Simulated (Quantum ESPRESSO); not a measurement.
# Magnetism of FeI₂ against volume

FeI₂ in the trigonal space group P3̄m1, a = 4.040 Å and c = 6.750 Å. Two magnetic states were followed over a range of volumes, computed with PBE in Quantum ESPRESSO (a plane-wave cutoff of 544 eV and 6 × 6 × 6 k-points); the cell was scaled and nothing relaxed.

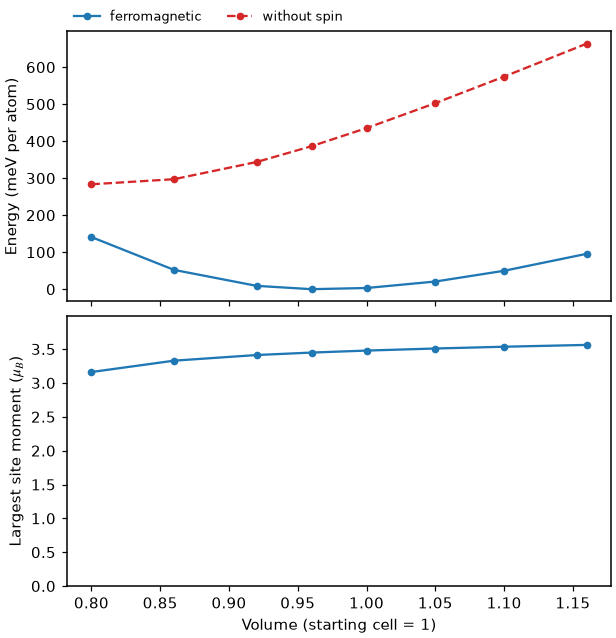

Of the states tried, the ferromagnetic one is lowest at every volume. In the ferromagnetic state the largest moment grows from 3.16 to 3.56 μB as the cell expands from 0.80 to 1.16. Real samples order antiferromagnetically below about 9.5 K (arXiv:2107.05694), possibly in a pattern that wasn't tried here.

Measured cost of this study's runs, whether or not they are used above (Quantum ESPRESSO's pw.x, SCF, FeI2, 3 atoms, k-mesh 6×6×6, cutoff 544.2 eV), all on 2 MPI ranks of Arm Neoverse V1, shared host:

| level | runs | wall time |
| --- | --- | --- |
| PBE, spin-polarised | 8 | 57 s to 1.9 min each |
| PBE | 8 | 26 to 44 s each |

[This study's Quantum ESPRESSO runs used version 7.5.]
